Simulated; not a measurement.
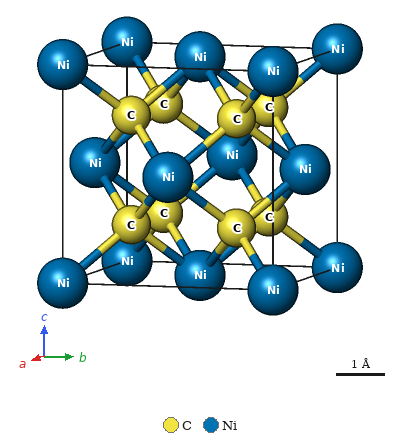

Figure 1. The structure as given in the input (ball-and-stick view of the cell 4 times as large as that of the calculation, set on its symmetry axes, seen slightly off an axis). An atom can appear more than once, as a periodic image. Near neighbours in the periodic cell (some may lie outside the picture): C has 4 Ni at 2.02 Å; Ni has 8 C at 2.02 Å.

# Geometry relaxation, with input and output: NiC2

System: NiC2 (Fm-3m, 3 atoms in the cell).
Method: DFT PBEsol, scalar-relativistic, plane waves, PAW, no spin polarisation.

The structure was made by swapping elements on the sites of another compound; it need not be a known phase. It belongs to a series of runs on one base structure; here: Si -> C on all its sites, cell and atoms relaxed.

Input file:
```yaml
crystal:
  lattice:
    - [0.0, 2.3307232489, 2.3307232489]
    - [2.3307232489, 0.0, 2.3307232489]
    - [2.3307232489, 2.3307232489, 0.0]
  atoms:
    - { symbol: C, position: [0.25, 0.25, 0.25] }
    - { symbol: C, position: [0.75, 0.75, 0.75] }
    - { symbol: Ni, position: [0.0, 0.0, 0.0] }
basis:
  ecutwfc: 420
kpoints:
  mp_grid: { grid: [8, 8, 8] }
hamiltonian:
  xc: pbesol
scf:
  occupations: { method: gaussian, width: 0.1 }
output:
  forces: true
  stress: true
  eigenvalues: true
relax:
  adjacent_minimum: "off"
  f_tol: 0.05
  max_steps: 60
  cell: { stress_tol: 0.5 }
```

Command:
```bash
dft run input.yaml --threads 1 --pin off --max-ram 2560MiB --backend cpu --events-out ev --progress --plain --runs-dir out
```

Output:
```
Engine: dft, aarch64-unknown-linux-gnu
Pseudopotentials: kind: paw
Pseudopotential: C, paw, valence charge 4, recommended cutoff 420 eV (normal), C.paw
Pseudopotential: Ni, paw, valence charge 18, recommended cutoff 420 eV (normal), Ni.paw
Functional definition: PBEsol
  exchange = pbesol_x
  correlation = pbesol_c
Crystal: 3 atoms, lattice volume = 25.322 Å³
Basis set: ecut = 420 eV, 531 PW (Γ), exchange–correlation on 48×48×48 points (8 copies of the dense FFT grid, shifted against one another)
Bands: 17, of which v1, the nominal top of the filled ones, is band 13 counted from 1 (12 counted from 0)
Symmetry: 48 space group operations
Space group: Fm-3m (ITA 225), of the structure as read, at distance tolerance 2.9e-5 Å
k-points: 29 of 512
Non-local potential: C, projectors of the file, l = 0: 2, l = 1: 2, l = 2: 1
Non-local potential: Ni, projectors of the file, l = 0: 3, l = 1: 2, l = 2: 3, l = 3: 1
PAW form: soft (Blöchl's): semilocal exchange-correlation on the pseudo side does not see the compensation charge
PAW frozen core: C, regenerated for the run's functional, and the local potential with it (the file was generated under x = pbe(κ = 0.804, μ = 0.2195149727645171), c = pbe(β = 0.06672455060314922))
PAW frozen core: Ni, regenerated for the run's functional, and the local potential with it (the file was generated under x = pbe(κ = 0.804, μ = 0.2195149727645171), c = pbe(β = 0.06672455060314922))
PAW one-centre angular grid: C, 110 points (default); XC on 64 Gauss nodes
PAW one-centre angular grid: Ni, 590 points (default); XC on 64 Gauss nodes
Initial density: superposition of atomic densities (neutral atoms: chi_scale 0, normalization atom), corrected by the library's trained network
Initial wavefunctions: pseudopotential atomic-orbital guess
Functional: x = pbesol(κ = 0.804, μ = 0.12345679012345678), c = pbesol(β = 0.046)
SCF iter   1: F=—  HF=-6292.861642 eV  |F-HF|=—  |Δ(HF+E_count)|=         —  Δρ=1.98e-2  dr2=1.02e-1  ethr=1.77e-3  ⟨swp⟩=4.0  Hψ=2044  notcnv=0
preconditioner: auto → none  [insulator: Δε(μ)=0.099 eV  Ē_g=8.360 eV  σ=0.100 eV  W_gap=0.51  n_scr=14 (ndim 8)  ℏωp=31.3 eV  f_vac=0.006  D(μ)=1.18/eV (n_scr^D=14)  ε∞_Penn≈15.0]
SCF iter   2: F=—  HF=-6292.845803 eV  |F-HF|=—  |Δ(HF+E_count)|=   1.58e-2  Δρ=9.99e-3  dr2=2.46e-2  ethr=3.91e-4  ⟨swp⟩=2.0  Hψ=835  notcnv=0  defer=3
SCF iter   3: F=—  HF=-6292.842915 eV  |F-HF|=—  |Δ(HF+E_count)|=   2.89e-3  Δρ=1.95e-3  dr2=3.55e-4  ethr=9.45e-5  ⟨swp⟩=1.2  Hψ=527  notcnv=0  defer=3
SCF iter   4: F=—  HF=-6292.842879 eV  |F-HF|=—  |Δ(HF+E_count)|=   3.52e-5  Δρ=4.39e-4  dr2=1.31e-5  ethr=1.36e-6  ⟨swp⟩=2.1  Hψ=748  notcnv=0  defer=3
SCF iter   5: F=—  HF=-6292.842875 eV  |F-HF|=—  |Δ(HF+E_count)|=   4.05e-6  Δρ=7.06e-5  dr2=3.84e-7  ethr=5.04e-8  ⟨swp⟩=2.0  Hψ=738  notcnv=0  defer=3
SCF iter   6: F=-6292.842876 eV  HF=-6292.842876 eV  |F-HF|=8.93e-9  |Δ(HF+E_count)|=   3.55e-7  Δρ=8.04e-6  dr2=9.76e-9  ethr=3.85e-10  ⟨swp⟩=5.7  Hψ=2239  notcnv=0
SCF 1 converged in 6 iterations: F = -6292.842876 eV  dr2 = 9.76e-9
  greatest PAW one-centre occupation: 1.000 electrons in one spin orbital (limit 2), on the Ni atom at site 2 (counted from 0), in its partial waves of l = 1
relax step   1: F+E_penalty+E_count = -6292.84287574 eV  Δ(F+E_penalty+E_count) = +0.000e0 eV  max|allowed force component| = 3.238e-17 eV/Å  Δτ_max = 0.0000 Å  P = -11.982 GPa  Ω = 25.322 Å³  (6 SCF iters, dr2 threshold 1.00e-7 eV, accepted)
Crystal: 3 atoms, lattice volume = 24.717 Å³
Initial density: handed on by an earlier stage of this run
Initial wavefunctions: those handed on with the density
iter 1 solved again at ethr=4.42e-5 eV; its pass at ethr=3.10e-3 eV (dr2=1.15e-2 eV) is discarded
SCF iter   1: F=—  HF=-6292.880748 eV  |F-HF|=—  |Δ(HF+E_count)|=         —  Δρ=7.71e-3  dr2=1.05e-2  ethr=4.42e-5  ⟨swp⟩=1.1  Hψ=2677  notcnv=0
preconditioner: auto → LDOS  [insulator: Δε(μ)=0.122 eV  Ē_g=8.441 eV  σ=0.100 eV  W_gap=0.56  n_scr=14 (ndim 8)  ℏωp=31.7 eV  f_vac=0.010  D(μ)=1.02/eV (n_scr^D=14)  ε∞_Penn≈15.1  β→1.0]
SCF iter   2: F=—  HF=-6292.882057 eV  |F-HF|=—  |Δ(HF+E_count)|=   1.31e-3  Δρ=1.18e-2  dr2=2.12e-2  ethr=4.04e-5  ⟨swp⟩=2.5  Hψ=891  notcnv=0
SCF iter   3: F=—  HF=-6292.879615 eV  |F-HF|=—  |Δ(HF+E_count)|=   2.44e-3  Δρ=1.70e-3  dr2=4.30e-4  ethr=4.04e-5  ⟨swp⟩=2.0  Hψ=653  notcnv=0
SCF iter   4: F=—  HF=-6292.879575 eV  |F-HF|=—  |Δ(HF+E_count)|=   3.97e-5  Δρ=5.46e-4  dr2=5.11e-5  ethr=1.65e-6  ⟨swp⟩=2.1  Hψ=707  notcnv=0
SCF iter   5: F=—  HF=-6292.879568 eV  |F-HF|=—  |Δ(HF+E_count)|=   7.34e-6  Δρ=7.28e-5  dr2=7.24e-7  ethr=1.96e-7  ⟨swp⟩=1.0  Hψ=493  notcnv=0
SCF iter   6: F=-6292.879568 eV  HF=-6292.879568 eV  |F-HF|=7.70e-9  |Δ(HF+E_count)|=   1.51e-7  Δρ=8.48e-6  dr2=9.76e-9  ethr=1.15e-9  ⟨swp⟩=5.5  Hψ=2185  notcnv=0
SCF 2 converged in 6 iterations: F = -6292.879568 eV  dr2 = 9.76e-9
relax step   2: F+E_penalty+E_count = -6292.87956756 eV  Δ(F+E_penalty+E_count) = -3.669e-2 eV  max|allowed force component| = 1.234e-16 eV/Å  Δτ_max = 0.0000 Å  P = -6.393 GPa  Ω = 24.717 Å³  energy of the carried Pulay correction = +1.736e-3 eV  (6 SCF iters, dr2 threshold 3.00e-7 eV, accepted)
Crystal: 3 atoms, lattice volume = 24.060 Å³
Basis set: ecut = 420 eV, 459 PW (Γ), exchange–correlation on 48×48×48 points (8 copies of the dense FFT grid, shifted against one another)
iter 1 solved again at ethr=5.37e-5 eV; its pass at ethr=3.10e-3 eV (dr2=1.40e-2 eV) is discarded
SCF iter   1: F=—  HF=-6292.895157 eV  |F-HF|=—  |Δ(HF+E_count)|=         —  Δρ=8.72e-3  dr2=1.32e-2  ethr=5.37e-5  ⟨swp⟩=1.1  Hψ=2709  notcnv=0
preconditioner: auto → none  [insulator: Δε(μ)=0.119 eV  Ē_g=8.655 eV  σ=0.100 eV  W_gap=0.56  n_scr=14 (ndim 8)  ℏωp=32.1 eV  f_vac=0.010  D(μ)=0.95/eV (n_scr^D=8)  ε∞_Penn≈14.8]
SCF iter   2: F=—  HF=-6292.893761 eV  |F-HF|=—  |Δ(HF+E_count)|=   1.40e-3  Δρ=2.55e-3  dr2=1.31e-3  ethr=5.08e-5  ⟨swp⟩=1.0  Hψ=493  notcnv=0
SCF iter   3: F=—  HF=-6292.893598 eV  |F-HF|=—  |Δ(HF+E_count)|=   1.63e-4  Δρ=5.01e-4  dr2=3.53e-5  ethr=5.05e-6  ⟨swp⟩=1.7  Hψ=688  notcnv=0
SCF iter   4: F=—  HF=-6292.893586 eV  |F-HF|=—  |Δ(HF+E_count)|=   1.22e-5  Δρ=9.70e-5  dr2=7.30e-7  ethr=1.36e-7  ⟨swp⟩=2.4  Hψ=709  notcnv=0
iter 5 did not close the SCF: its close was put off for the readings that it lacked (scf_convergence_deferred on its scf_iter line)
SCF iter   5: F=-6292.893586 eV  HF=-6292.893586 eV  |F-HF|=4.22e-9  |Δ(HF+E_count)|=   4.11e-7  Δρ=7.46e-6  dr2=4.12e-9  ethr=2.81e-9  ⟨swp⟩=2.5  Hψ=799  notcnv=0
SCF iter   6: F=-6292.893586 eV  HF=-6292.893586 eV  |F-HF|=2.36e-11  |Δ(HF+E_count)|=   4.63e-9  Δρ=6.66e-7  dr2=5.05e-11  ethr=1.58e-11  ⟨swp⟩=2.0  Hψ=1575  notcnv=0
SCF 3 converged in 6 iterations: F = -6292.893586 eV  dr2 = 5.05e-11
relax step   3: F+E_penalty+E_count = -6292.89358605 eV  Δ(F+E_penalty+E_count) = -1.402e-2 eV  max|allowed force component| = 1.395e-16 eV/Å  Δτ_max = 0.0000 Å  P = +0.692 GPa  Ω = 24.060 Å³  energy of the carried Pulay correction = +3.671e-3 eV  (6 SCF iters, dr2 threshold 3.00e-7 eV, accepted)
Crystal: 3 atoms, lattice volume = 24.122 Å³
iter 1 solved again at ethr=5.11e-7 eV; its pass at ethr=3.10e-3 eV (dr2=1.33e-4 eV) is discarded
SCF iter   1: F=—  HF=-6292.893546 eV  |F-HF|=—  |Δ(HF+E_count)|=         —  Δρ=8.70e-4  dr2=1.33e-4  ethr=5.11e-7  ⟨swp⟩=2.5  Hψ=2550  notcnv=0
preconditioner: auto → LDOS  [insulator: Δε(μ)=0.107 eV  Ē_g=8.656 eV  σ=0.100 eV  W_gap=0.53  n_scr=14 (ndim 8)  ℏωp=32.1 eV  f_vac=0.011  D(μ)=0.90/eV (n_scr^D=8)  ε∞_Penn≈14.7  β→1.0]
SCF iter   2: F=—  HF=-6292.893575 eV  |F-HF|=—  |Δ(HF+E_count)|=   2.89e-5  Δρ=1.61e-3  dr2=3.94e-4  ethr=5.11e-7  ⟨swp⟩=2.7  Hψ=847  notcnv=0
SCF iter   3: F=—  HF=-6292.893535 eV  |F-HF|=—  |Δ(HF+E_count)|=   4.02e-5  Δρ=5.76e-4  dr2=4.88e-5  ethr=5.11e-7  ⟨swp⟩=2.9  Hψ=881  notcnv=0
SCF iter   4: F=-6292.893528 eV  HF=-6292.893528 eV  |F-HF|=1.10e-7  |Δ(HF+E_count)|=   6.65e-6  Δρ=2.99e-5  dr2=1.16e-7  ethr=1.15e-9  ⟨swp⟩=5.0  Hψ=2559  notcnv=0
SCF 4 converged in 4 iterations: F = -6292.893528 eV  dr2 = 1.16e-7
relax step   4: F+E_penalty+E_count = -6292.89352796 eV  Δ(F+E_penalty+E_count) = +5.809e-5 eV  max|allowed force component| = 1.245e-16 eV/Å  Δτ_max = 0.0000 Å  P = -0.031 GPa  Ω = 24.122 Å³  energy of the carried Pulay correction = +3.484e-3 eV  (4 SCF iters, dr2 threshold 3.00e-7 eV, accepted)
Initial wavefunctions: pseudopotential atomic-orbital guess (no wavefunctions were taken with the density)
iter 1 solved again at ethr=2.15e-8 eV; its pass at ethr=3.10e-3 eV (dr2=5.60e-6 eV) is discarded
SCF iter   1: F=—  HF=-6292.890606 eV  |F-HF|=—  |Δ(HF+E_count)|=         —  Δρ=2.31e-4  dr2=2.64e-6  ethr=2.15e-8  ⟨swp⟩=3.6  Hψ=3661  notcnv=0
preconditioner: auto → LDOS  [insulator: Δε(μ)=0.108 eV  Ē_g=8.655 eV  σ=0.100 eV  W_gap=0.53  n_scr=14 (ndim 8)  ℏωp=32.1 eV  f_vac=0.010  D(μ)=0.90/eV (n_scr^D=8)  ε∞_Penn≈14.7  β→1.0]
SCF iter   2: F=—  HF=-6292.890599 eV  |F-HF|=—  |Δ(HF+E_count)|=   7.55e-6  Δρ=2.67e-4  dr2=1.11e-5  ethr=1.01e-8  ⟨swp⟩=2.0  Hψ=838  notcnv=0
SCF iter   3: F=—  HF=-6292.890598 eV  |F-HF|=—  |Δ(HF+E_count)|=   9.23e-7  Δρ=1.56e-4  dr2=3.59e-6  ethr=1.01e-8  ⟨swp⟩=2.0  Hψ=857  notcnv=0
SCF iter   4: F=—  HF=-6292.890597 eV  |F-HF|=—  |Δ(HF+E_count)|=   4.10e-7  Δρ=5.09e-5  dr2=3.92e-7  ethr=1.01e-8  ⟨swp⟩=1.0  Hψ=494  notcnv=0
SCF iter   5: F=—  HF=-6292.890597 eV  |F-HF|=—  |Δ(HF+E_count)|=   4.36e-8  Δρ=1.14e-5  dr2=2.04e-8  ethr=1.51e-9  ⟨swp⟩=1.1  Hψ=496  notcnv=0
SCF iter   6: F=-6292.890597 eV  HF=-6292.890597 eV  |F-HF|=9.82e-11  |Δ(HF+E_count)|=   1.69e-9  Δρ=7.22e-7  dr2=1.19e-10  ethr=1.15e-11  ⟨swp⟩=3.2  Hψ=1926  notcnv=0
SCF 5 converged in 6 iterations: F = -6292.890597 eV  dr2 = 1.19e-10
relax step   5: F+E_penalty+E_count = -6292.89059731 eV  Δ(F+E_penalty+E_count) = +2.931e-3 eV  max|allowed force component| = 9.869e-17 eV/Å  Δτ_max = 0.0000 Å  P = -0.175 GPa  Ω = 24.122 Å³  stress off target by 1.75e-1 GPa  SCF on the basis re-selected at this cell (its energy is not comparable with the rows above)  (6 SCF iters)
```

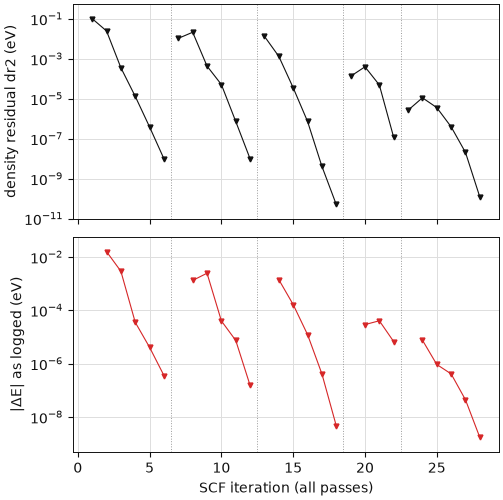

Figure 2. Convergence of the self-consistent field: density residual dr2 and size of the energy change against the SCF iteration. The dotted lines part the SCF passes of the relaxation: geometry steps, rejected trials and re-solves on a re-selected basis. The 5 passes take 4 to 6 iterations each, 28 in all.

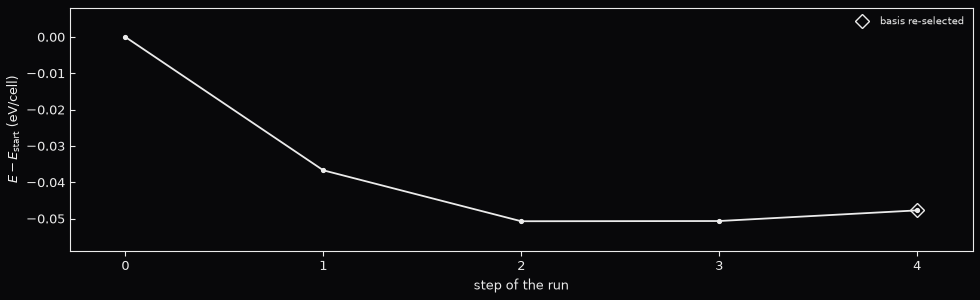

Figure 3. Progress of the relaxation, step by step (the first geometry is step 0 here and step 1 in the log).

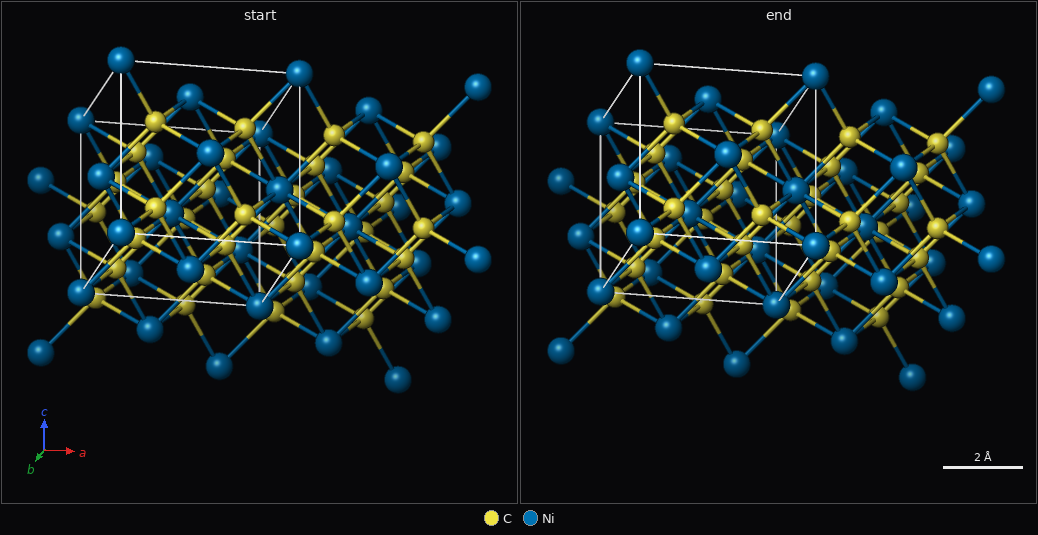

Figure 4. Before (left) and after (right) the relaxation, at one scale (ball-and-stick view of the cell 4 times as large as that of the calculation, set on its symmetry axes, repeated 2 × 2 × 1, seen at an oblique angle). The atoms keep their places relative to the cell (all moves are under 0.005 Å). The volume changes by −4.7 %, with a = b = c 4.661 → 4.587 Å (−1.6 %). Distances before and after: C1–Ni3 2.018 → 1.986 Å. The space group stays Fm-3m (No. 225). Over 3 geometry steps the energy falls by 50.7 meV per cell of the calculation. All forces vanish by symmetry, so only the cell relaxes. Pressure: −11.98 GPa at the start and −0.17 GPa at the end. A last SCF at the same geometry on a re-selected plane-wave basis shifts the energy by +2.9 meV per cell of the calculation. (Atoms are counted from 1 in the order of the input.)

```
basis re-selected at this cell: Δ(F+E_penalty+E_count) = +2.931e-3 eV, ΔP = -0.144 GPa vs the last step (what re-selecting the basis moved, of the pressure what is left beyond the Pulay correction that the steps carried, after the strain that the cell walked since its last selection, with what the two solves' SCF thresholds leave and, on support functions, any second-order correction that the steps lacked; it is no measure of the basis error at this ecutwfc). This SCF's stress stands 1.75e-1 GPa from its target on what of the cell is left free (relax.cell.stress_tol is 5.00e-1 GPa) and its largest allowed force component is 9.87e-17 eV/Å (relax.f_tol is 5.00e-2 eV/Å): within both
SCF converged after 6 iterations
Free energy (F): -6292.890597 eV
Harris-Foulkes:  -6292.890597 eV  (|F-HF|=9.82e-11)
Internal energy: -6292.886096 eV  (E = F + TS)
E sigma→0 (E₀):  -6292.888347 eV
Entropy (-TS):   -0.004501 eV (-1.500 meV/atom)
Fermi energy:    14.669808 eV
--- Per-component energies (eV) ---
  E_band       = -321.086661
  E_kinetic    = 448.596187
  E_local      = -4273.667215  (includes V_loc(G=0)·N_el)
  E_nonlocal   = 681.450422
  E_hartree    = 1783.991589
  E_xc         = -179.514176
  E_vxc        = -227.567713  (∫ρ·V_xc dr)
  E_paw        = -1774.543765  (= ΣΔE_a)
  E_vpaw       = -517.881051  (= ΣTr[D̂ρ^β])
  E_aug_tail   = 0.000397  (compensation charges beyond the density's cutoff)
  E_ewald      = -2979.439024
  E_core_change = 0.239490  (= ΣΔE_core)
  E_smearing   = -0.004501  (= −TS)
  E_closure    = 0.000000  (closes the sum)
  Σ components = -6292.890597   (vs F -6292.890597, Δ=0.00e0)
--- Forces (eV/Å), atoms counted from 1 ---
  atom   1  C      0.00000000     0.00000000     0.00000000
  atom   2  C     -0.00000000    -0.00000000    -0.00000000
  atom   3  Ni    -0.00000000     0.00000000     0.00000000
  max |Σ_I F_I| component: 9.25e-17 eV/Å
--- Stress (GPa, compression-positive) ---
       -0.174627      -0.000000       0.000000
       -0.000000      -0.174627      -0.000000
       -0.000000      -0.000000      -0.174627
  P = ⅓ Tr σ = -0.1746 GPa (-1.746 kbar)
--- Band table (eV; the first three rows and the last of 29) ---
  k-point 0: bands = ["-89.9360", "-50.4632", "-50.4632", "-50.4632", "-1.9177", "7.9636", "7.9636", "7.9636", "10.6257", "11.3815", "11.3815", "17.0168", "17.0168", "17.0168", "17.2164", "17.2164", "17.2164"]
  k-point 1: bands = ["-89.9359", "-50.4650", "-50.4636", "-50.4636", "-1.6353", "7.0788", "8.0951", "8.0951", "11.2897", "11.2897", "11.5423", "15.5129", "16.3257", "16.3257", "17.4125", "17.4125", "17.5766"]
  k-point 2: bands = ["-89.9356", "-50.4693", "-50.4643", "-50.4643", "-0.8120", "5.5622", "8.4252", "8.4252", "11.1553", "11.1553", "12.6264", "13.8969", "15.1375", "15.1375", "17.2781", "17.4407", "17.4407"]
  k-point 28: bands = ["-89.9350", "-50.4716", "-50.4716", "-50.4682", "3.4154", "3.4154", "6.9242", "7.1800", "10.5651", "10.5651", "10.8505", "11.8870", "12.7986", "16.7437", "16.7437", "19.3023", "20.6657"]
--- Relaxed structure (4 steps of the walk, 4 accepted, 1 SCFs on fresh bases) ---
  F+E_penalty+E_count = -6292.89059731 eV   max|allowed force component| = 9.869e-17 eV/Å   (the final SCF, on the basis selected at the relaxed cell)
  cell:  # Å, volume = 24.1223 Å³
    - [6.532426176548173e-34, 2.2933093768373736, 2.2933093768373736]
    - [2.2933093768373736, 1.6241498354854693e-34, 2.2933093768373736]
    - [2.2933093768373736, 2.2933093768373736, 1.1504394668022073e-34]
  atoms:
    - { symbol: C, position: [0.25, 0.25, 0.25] }
    - { symbol: C, position: [0.75, 0.75, 0.75] }
    - { symbol: Ni, position: [6.079068052630563e-36, -4.642686486212546e-35, -3.161474034450644e-35] }
```

Trajectory as extended XYZ (Å, eV, eV/Å), 5 frames, from step=1 to step=5:
```
3
Lattice="0.0000 2.3307 2.3307 2.3307 0.0000 2.3307 2.3307 2.3307 0.0000" Properties=species:S:1:pos:R:3:forces:R:3 step=1 energy=-6292.84288 pressure_GPa=-11.98
C     1.1654    1.1654    1.1654    0.0000   0.0000   0.0000
C     3.4961    3.4961    3.4961    0.0000   0.0000   0.0000
Ni    0.0000    0.0000    0.0000    0.0000   0.0000   0.0000
3
Lattice="0.0000 2.3120 2.3120 2.3120 0.0000 2.3120 2.3120 2.3120 0.0000" Properties=species:S:1:pos:R:3:forces:R:3 step=2 energy=-6292.87957 pressure_GPa=-6.39
C     1.1560    1.1560    1.1560    0.0000   0.0000   0.0000
C     3.4680    3.4680    3.4680    0.0000   0.0000   0.0000
Ni    0.0000    0.0000    0.0000    0.0000   0.0000   0.0000
3
Lattice="0.0000 2.2913 2.2913 2.2913 0.0000 2.2913 2.2913 2.2913 0.0000" Properties=species:S:1:pos:R:3:forces:R:3 step=3 energy=-6292.89359 pressure_GPa=0.69
C     1.1457    1.1457    1.1457    0.0000   0.0000   0.0000
C     3.4370    3.4370    3.4370    0.0000   0.0000   0.0000
Ni    0.0000    0.0000    0.0000    0.0000   0.0000   0.0000
3
Lattice="0.0000 2.2933 2.2933 2.2933 0.0000 2.2933 2.2933 2.2933 0.0000" Properties=species:S:1:pos:R:3:forces:R:3 step=4 energy=-6292.89353 pressure_GPa=-0.03
C     1.1467    1.1467    1.1467    0.0000   0.0000   0.0000
C     3.4400    3.4400    3.4400    0.0000   0.0000   0.0000
Ni    0.0000    0.0000    0.0000    0.0000   0.0000   0.0000
3
Lattice="0.0000 2.2933 2.2933 2.2933 0.0000 2.2933 2.2933 2.2933 0.0000" Properties=species:S:1:pos:R:3:forces:R:3 step=5 energy=-6292.89060 pressure_GPa=-0.17
C     1.1467    1.1467    1.1467    0.0000   0.0000   0.0000
C     3.4400    3.4400    3.4400    0.0000   0.0000   0.0000
Ni    0.0000    0.0000    0.0000    0.0000   0.0000   0.0000
```

Results in brief:

```tsv
quantity	value
outcome	converged
space group (tolerance 0.01 Å)	Fm-3m (225)
electrons treated	26
free energy	−6292.8906 eV
Fermi energy	14.670 eV
gap on the k-point mesh	none (metallic)
pressure	−0.17 GPa
final volume	24.12 Å³
largest force (length of the vector) at the end	under 0.001 eV/Å
final cell	a = 3.243 Å, b = 3.243 Å, c = 3.243 Å, α = 60.00°, β = 60.00°, γ = 60.00°
hardware	1 thread of Arm Neoverse V1, 24 GiB of memory available, shared host
wall time	5.7 s
peak memory	0.29 GiB
```

Remarks:

The run has no spin polarisation, so a magnetic state may lie lower.
